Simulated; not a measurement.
# ScCuO₂: field-gradient calculation

System: ScCuO₂ (R-3m, 4 atoms in the cell).
Method: DFT, PBEsol, all-electron PAW with datasets made for the crystal, scalar-relativistic, no spin polarisation.

The structure derives from an entry of the Crystallography Open Database. It belongs to a series of runs on one base structure; here: shortest bond scaled by 1, crystal datasets. Figures and captions count atoms from 1; the log counts them from 0 in places.

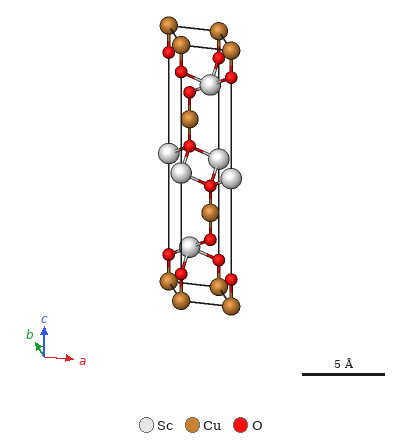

Figure 1. The structure (ball-and-stick view of the cell 3 times as large as that of the calculation, set on its symmetry axes, seen at an oblique angle). An atom can appear more than once, as a periodic image. Near neighbours in the periodic cell (some may lie outside the picture): Sc has 6 O at 2.13 Å; Cu has 2 O at 1.80 Å; O has 1 Cu at 1.80 Å and 3 Sc at 2.13 Å.

### Input file
```yaml
crystal:
  lattice:
    - [1.60775, 0.9282348953, 5.6963333333]
    - [-1.60775, 0.9282348953, 5.6963333333]
    - [0.0, -1.8564697906, 5.6963333333]
  atoms:
    - { symbol: Sc, position: [0.5, 0.5, 0.5] }
    - { symbol: Cu, position: [0.0, 0.0, 0.0] }
    - { symbol: O, position: [0.1052, 0.1052, 0.1052] }
    - { symbol: O, position: [0.8948, 0.8948, 0.8948] }
kpoints:
  mp_grid: { grid: [9, 9, 9] }
scf:
  occupations: { method: fermi_dirac, width: 0.05 }
hamiltonian:
  xc: pbesol
  pseudopotentials: { kind: all_electron, datasets: crystal }
output:
  forces: true
  stress: true
  eigenvalues: true
  efg: { contact_densities: true }
```

Command:
```bash
dft run input.yaml --threads 1 --pin off --max-ram 3072MiB --backend cpu --events-out ev --progress --plain --runs-dir out
```

### The program's output
```
basis.fft_grid_basis auto: the FFT boxes are laid along the combinations [[1, 0, -1], [0, 1, -1], [0, 0, 1]] of the cell's own vectors, 3.216, 3.216 and 5.991 Å long. The dense box has 25×25×48 points. Along the cell's own vectors, as sized, it would have 48×48×48, 3.69 times as many. Of the 12 symmetry operations that the crystal satisfies within crystal.symmetry.tolerance (time reversal apart; of a slab, those that keep its plane) the dense box along the cell's own vectors carries 12, and the one as laid loses 8 of those. basis.fft_grid_basis: typed keeps the cell's own vectors: state it where this run's energies or levels are differenced outside the engine with another run's, or held beside a run that keeps those vectors.
hamiltonian.pseudopotentials.datasets: crystal makes datasets for this crystal and solves the spheres of its atoms anew in each pass: cutoff 540.0 eV, the density's 2160.0 eV; recipe f61499915cd0.33, for an error of 0.50 meV an atom under PBE, 2.0 meV for the cell; an energy difference from a run of another recipe may be off by several times the error for the cell, under r2SCAN by more, where some 0.1 meV an atom stays at smaller errors; O in spheres of 0.815 Å, 6 of its electrons in bands; Sc in spheres of 1.064 Å, 11 of its electrons in bands; Cu in spheres of 0.974 Å, 19 of its electrons in bands
Engine: dft, aarch64-unknown-linux-gnu
Pseudopotentials: kind: all_electron
Pseudopotential: Sc, paw, valence charge 11, recommended cutoff 540 eV (normal), crystal/all_electron/pbesol/scalar/gaussian/Sc, Koelling and Harmon's equation, gaussian nucleus
Pseudopotential: Cu, paw, valence charge 19, recommended cutoff 540 eV (normal), crystal/all_electron/pbesol/scalar/gaussian/Cu, Koelling and Harmon's equation, gaussian nucleus
Pseudopotential: O, paw, valence charge 6, recommended cutoff 540 eV (normal), crystal/all_electron/pbesol/scalar/gaussian/O, Koelling and Harmon's equation, gaussian nucleus
Functional definition: PBEsol
  exchange = pbesol_x
  correlation = pbesol_c
Crystal: 4 atoms, lattice volume = 51.006 Å³
Basis set: ecut = 540 eV, 1437 PW (Γ), FFT grids on a1−a3, a2−a3, a3, exchange–correlation on 50×50×96 points (8 copies of the dense FFT grid, shifted against one another)
Bands: 26, of which v1, the nominal top of the filled ones, is band 21 counted from 1 (20 counted from 0)
Symmetry: 12 space group operations
Space group: R-3m (ITA 166), of the structure as read, at distance tolerance 3.7e-5 Å
k-points: 85 of 729
Non-local potential: Sc, projectors of the file, l = 0: 2, l = 1: 2, l = 2: 2
Non-local potential: Cu, projectors of the file, l = 0: 2, l = 1: 2, l = 2: 2
Non-local potential: O, projectors of the file, l = 0: 1, l = 1: 1
PAW form: soft (Blöchl's): semilocal exchange-correlation on the pseudo side does not see the compensation charge
PAW one-centre angular grid: Sc, 590 points (default); XC on its mesh's 1871 points in the sphere
PAW one-centre angular grid: Cu, 590 points (default); XC on its mesh's 1811 points in the sphere
PAW one-centre angular grid: O, 110 points (default); XC on its mesh's 1877 points in the sphere
Initial density: superposition of atomic densities (neutral atoms: chi_scale 0, normalization atom)
Initial wavefunctions: pseudopotential atomic-orbital guess
Functional: x = pbesol(κ = 0.804, μ = 0.12345679012345678), c = pbesol(β = 0.046)
iter 1 solved again at ethr=1.00e-1 eV; its pass at ethr=1.00e-1 eV (dr2=4.59e1 eV) is discarded
SCF iter   1: F=—  HF=-69862.783364 eV  |F-HF|=—  |Δ(HF+E_count)|=         —  Δρ=2.95e-1  dr2=4.79e1  ethr=1.00e-1  ⟨swp⟩=2.0  Hψ=10645  notcnv=0
preconditioner: auto → Kerker (q_TF=auto, 2.641 Å⁻¹)  [metal: Δε(μ)=0.009 eV  Ē_g=9.813 eV  σ=0.050 eV  W_gap=0.04  n_scr=16 (ndim 8)  ℏωp=26.5 eV  f_vac=0.000  D(μ)=4.24/eV (n_scr^D=42)]
SCF iter   2: F=—  HF=-69864.077020 eV  |F-HF|=—  |Δ(HF+E_count)|=    1.29e0  Δρ=2.37e-1  dr2=1.64e1  ethr=1.00e-1  ⟨swp⟩=3.4  Hψ=5415  notcnv=0
preconditioner: auto → none  [insulator: Δε(μ)=3.642 eV  Ē_g=15.028 eV  σ=0.050 eV  W_gap=1.00  n_scr=16 (ndim 8)  ℏωp=29.4 eV  f_vac=0.000  D(μ)=0.00/eV (n_scr^D=0)  ε∞_Penn≈4.8]
SCF iter   3: F=—  HF=-69857.661124 eV  |F-HF|=—  |Δ(HF+E_count)|=    6.42e0  Δρ=8.38e-2  dr2=2.76e0  ethr=3.90e-2  ⟨swp⟩=3.3  Hψ=5312  notcnv=0  defer=11
SCF iter   4: F=—  HF=-69857.165204 eV  |F-HF|=—  |Δ(HF+E_count)|=   4.96e-1  Δρ=3.34e-2  dr2=4.43e-1  ethr=6.57e-3  ⟨swp⟩=3.8  Hψ=4845  notcnv=0  defer=29
SCF iter   5: F=—  HF=-69857.307607 eV  |F-HF|=—  |Δ(HF+E_count)|=   1.42e-1  Δρ=4.48e-2  dr2=1.17e0  ethr=1.06e-3  ⟨swp⟩=4.7  Hψ=6468  notcnv=0  defer=3
SCF iter   6: F=—  HF=-69857.135773 eV  |F-HF|=—  |Δ(HF+E_count)|=   1.72e-1  Δρ=1.53e-2  dr2=1.10e-1  ethr=1.06e-3  ⟨swp⟩=4.2  Hψ=5494  notcnv=0
SCF iter   7: F=—  HF=-69857.122929 eV  |F-HF|=—  |Δ(HF+E_count)|=   1.28e-2  Δρ=7.36e-3  dr2=3.25e-2  ethr=2.63e-4  ⟨swp⟩=2.1  Hψ=5095  notcnv=0  defer=1
iter 8 solved again at ethr=2.82e-6 eV; its pass at ethr=7.74e-5 eV (dr2=1.18e-3 eV) is discarded
SCF iter   8: F=—  HF=-69857.119542 eV  |F-HF|=—  |Δ(HF+E_count)|=   3.39e-3  Δρ=1.22e-3  dr2=1.16e-3  ethr=2.82e-6  ⟨swp⟩=2.3  Hψ=9738  notcnv=0
SCF iter   9: F=—  HF=-69857.119356 eV  |F-HF|=—  |Δ(HF+E_count)|=   1.87e-4  Δρ=5.35e-4  dr2=2.25e-4  ethr=2.76e-6  ⟨swp⟩=2.3  Hψ=4021  notcnv=0
SCF iter  10: F=—  HF=-69857.119310 eV  |F-HF|=—  |Δ(HF+E_count)|=   4.58e-5  Δρ=7.30e-5  dr2=4.38e-6  ethr=5.36e-7  ⟨swp⟩=3.5  Hψ=4678  notcnv=0
SCF iter  11: F=—  HF=-69857.119301 eV  |F-HF|=—  |Δ(HF+E_count)|=   9.40e-6  Δρ=2.06e-5  dr2=3.87e-7  ethr=1.04e-8  ⟨swp⟩=2.9  Hψ=4269  notcnv=0
SCF iter  12: F=-69857.119301 eV  HF=-69857.119301 eV  |F-HF|=8.34e-9  |Δ(HF+E_count)|=   6.55e-8  Δρ=4.20e-6  dr2=6.97e-9  ethr=9.22e-10  ⟨swp⟩=3.5  Hψ=4533  notcnv=0
SCF 1 converged in 12 iterations: F = -69857.119301 eV  dr2 = 6.97e-9
  Residual-converged pass: ⟨swp⟩=4.3  Hψ=5893  notcnv=0  max |occ|·‖R‖ = 6.6e-6 eV (tolerance 6.7e-6 eV)  dr2=6.40e-9  dr2_onsite=4.60e-9  max |Δocc| = 1.7e-13
  greatest PAW one-centre occupation: 0.995 electrons in one spin orbital (limit 2), on the Cu atom at site 1 (counted from 0), in its partial waves of l = 1
```

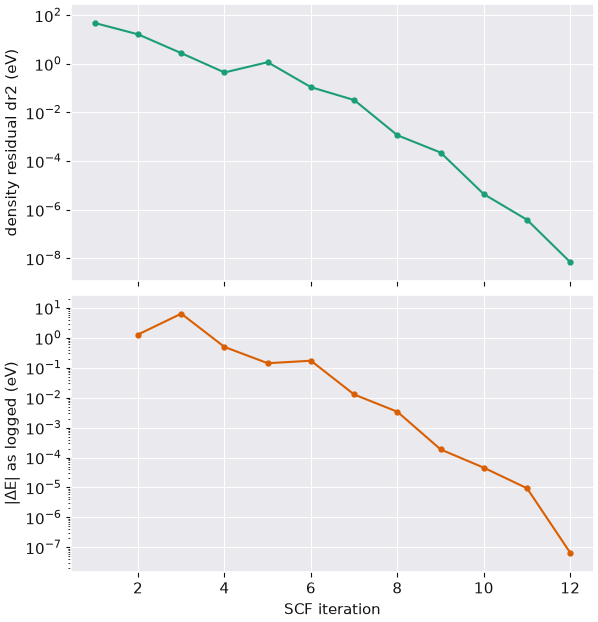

Figure 2. Convergence of the self-consistent field: density residual dr2 and size of the energy change against the SCF iteration. The residual comes down, with one marked jump up, by a factor of about 2.5, at step 5.

```
SCF converged after 12 iterations
Free energy (F): -69857.119301 eV
Harris-Foulkes:  -69857.119301 eV  (|F-HF|=8.34e-9)
Internal energy: -69857.119301 eV  (E = F + TS)
E sigma→0 (E₀):  -69857.119301 eV
Past the cutoff: the bands carry plane waves up to 1.75 times it, of which those up to 1.5 times it add -0.000194 eV an atom, each by itself; the spheres take 0.000221 eV an atom off the energy for waves past 1.75 times it
By the cutoff:   a pressure is off by up to 0.007 GPa (1.2 times the spheres' own share and the shells' term, over an atom's volume, and 0.004 GPa: a bound that held against runs at twice the plane waves)
Past the cutoffs: a stress includes 0.0014 GPa for waves and charges beyond them, in addition to the slope of what the spheres take
In the spheres:  the bands' charges fall short by 7.5e-7 e at most (sound up to 1e-3)
Fermi energy:    10.629440 eV
--- Per-component energies (eV) ---
  E_band       = -626.869417
  E_kinetic    = 967.435951
  E_local      = -5846.738738  (includes V_loc(G=0)·N_el)
  E_nonlocal   = -229.354411
  E_hartree    = 2695.946616
  E_xc         = -325.248700
  E_vxc        = -424.989602  (∫ρ·V_xc dr)
  E_paw        = -70541.331429  (= ΣΔE_a)
  E_vpaw       = -8184.214661  (= ΣTr[D̂ρ^β])
  E_ewald      = -4276.933228
  E_smearing   = -0.000000  (= −TS)
  E_closure    = 7699.104639  (closes the sum)
  Σ components = -69857.119301   (vs F -69857.119301, Δ=0.00e0)
  The terms above E_closure are by the made datasets' own strengths, without shells solved beside the bands.
--- Forces (eV/Å), atoms counted from 1 ---
  atom   1  Sc     0.00000000     0.00000000     0.00000000
  atom   2  Cu     0.00000000    -0.00000000     0.00000000
  atom   3  O      0.00000000     0.00000000     0.79233649
  atom   4  O      0.00000000     0.00000000    -0.79233649
  max |Σ_I F_I| component: 1.11e-16 eV/Å
--- Stress (GPa, compression-positive) ---
       -3.365454       0.000000       0.000000
        0.000000      -3.365454      -0.000000
        0.000000      -0.000000      -1.756621
  P = ⅓ Tr σ = -2.8292 GPa (-28.292 kbar)
--- PAW observables at the nuclei: V_zz in 10²¹ V/m², potentials from the cell's mean, atoms counted from 1 ---
  atom   1  Sc V_zz =    +3.187531   η = 0.0000   by run symmetry: allowed
            electrostatic potential = -2367.589717 V   contact ρ = 48473.155710 e/Å³
  atom   2  Cu V_zz =    -6.227868   η = 0.0000   by run symmetry: allowed
            electrostatic potential = -3754.366173 V   contact ρ = 147323.852753 e/Å³
  atom   3  O  V_zz =    +4.095703   η = 0.0000   by run symmetry: allowed
            electrostatic potential = -622.450496 V   contact ρ = 2143.055979 e/Å³
  atom   4  O  V_zz =    +4.095703   η = 0.0000   by run symmetry: allowed
            electrostatic potential = -622.450496 V   contact ρ = 2143.055979 e/Å³
--- Band table (eV; the first three rows and the last of 85) ---
  k-point 0: bands = ["-101.4052", "-59.1521", "-58.8520", "-58.8520", "-39.1181", "-17.9925", "-17.6424", "-17.6424", "-9.1328", "-7.8813", "2.7558", "5.0732", "5.0732", "6.2676", "6.6254", "7.3149", "7.3149", "8.2108", "8.2108", "8.6226", "8.6226", "12.0555", "12.7871"]
  k-point 1: bands = ["-101.4052", "-59.1521", "-58.8525", "-58.8521", "-39.1107", "-17.9732", "-17.7192", "-17.6550", "-9.0165", "-7.9329", "2.8978", "4.8523", "5.1392", "6.3692", "6.4801", "7.1523", "7.3196", "8.1938", "8.2647", "8.6548", "8.6714", "12.2347", "12.7348"]
  k-point 2: bands = ["-101.4052", "-59.1520", "-58.8537", "-58.8525", "-39.0922", "-17.9373", "-17.8931", "-17.6867", "-8.7303", "-8.0588", "3.2673", "4.5647", "5.3094", "5.7024", "6.5515", "6.7880", "7.5647", "8.2158", "8.3921", "8.7690", "8.7921", "12.5214", "12.7370"]
  k-point 84: bands = ["-101.4052", "-59.1521", "-58.8525", "-58.8521", "-39.1107", "-17.9756", "-17.7190", "-17.6550", "-8.8070", "-8.1902", "4.1235", "4.2458", "5.4206", "5.6474", "6.2269", "6.4345", "6.9283", "8.1904", "8.2637", "9.1848", "9.2561", "12.5932", "12.9265"]
```

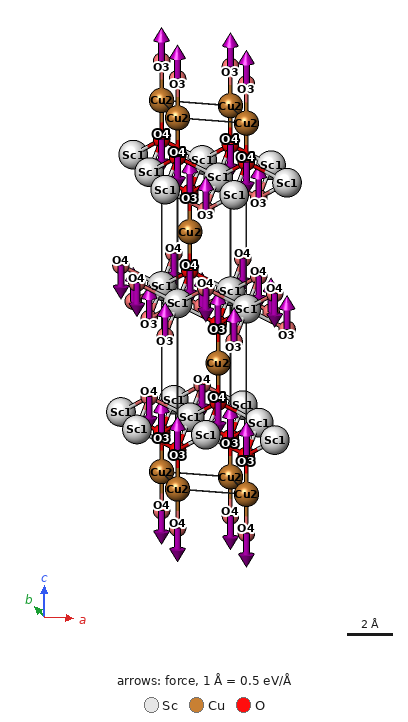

Figure 3. Forces on the atoms as pink arrows (ball-and-stick view of the cell 3 times as large as that of the calculation, set on its symmetry axes, seen slightly off an axis; neighbours outside the cell are drawn fainter; atoms are numbered from 1 in the order of the input). The largest act on O3, O4 (0.79 eV/Å). The geometry is not a stationary point of this energy.

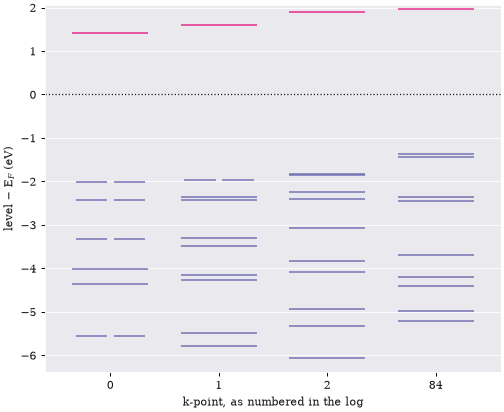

Figure 4. Kohn–Sham levels near the Fermi level (dotted) at the few k-points that the log prints; levels within 0.02 eV of each other stand side by side. Among these points the highest filled and lowest empty levels are 2.80 eV apart; the gap on the full mesh, 2.13 eV, has an edge at a point that isn't printed.

### Key numbers

| quantity | value |
| --- | --- |
| outcome | converged |
| space group (tolerance 0.01 Å) | R-3m (166) |
| electrons in bands (core shells apart) | 42 |
| free energy | −69857.1193 eV |
| Fermi energy | 10.629 eV |
| gap on the k-point mesh | 2.13 eV |
| pressure | −2.83 GPa |
| field gradient V_zz (10²¹ V/m²) | Sc 3.19, Cu −6.23, O 4.10, O 4.10 |
| largest force (length of the vector) | 0.792 eV/Å |
| hardware | 1 thread of Arm Neoverse V2, 24 GiB of memory available, shared host |
| wall time | 39 s |
| peak memory | 1.1 GiB |
